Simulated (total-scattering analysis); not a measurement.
# Neighbours and bond angles in liquid LiCl

Liquid LiCl at 1600 K, in a periodic box of 600 atoms; classical molecular dynamics, Lennard-Jones and Coulomb ion parameters for SPC/E (Joung and Cheatham, J. Phys. Chem. B 112, 9020 (2008)), full charges. The density is 1.06 g/cm³. All curves are averages over 8.4 ps. How it was made: 600 atoms placed at random at 1.3 g/cm³, melted at 1800 K for 8 ps, cooled at 100 K/ps. Whether it lies above its melting point isn't tested.

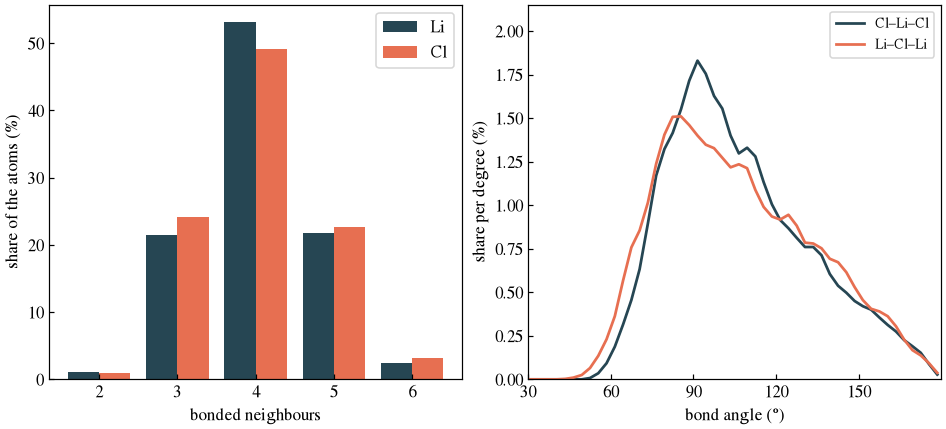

Two atoms count as bonded up to 3.78 Å for Li–Cl, the first minimum of their pair function; no other pairs are counted. 53 % of the Li atoms have four neighbours (4.03 on average). 49 % of the Cl atoms have four neighbours (4.03 on average). The Cl–Li–Cl angle is most often about 92°. The Li–Cl–Li angle spreads widely and is most common between 76° and 110°.

Unless a measurement is named, the values are calculated.

Run time: 54 s on 1 thread of Arm Neoverse V2, shared host (LAMMPS, dynamics of 29114 steps in all, LiCl, 600 atoms).
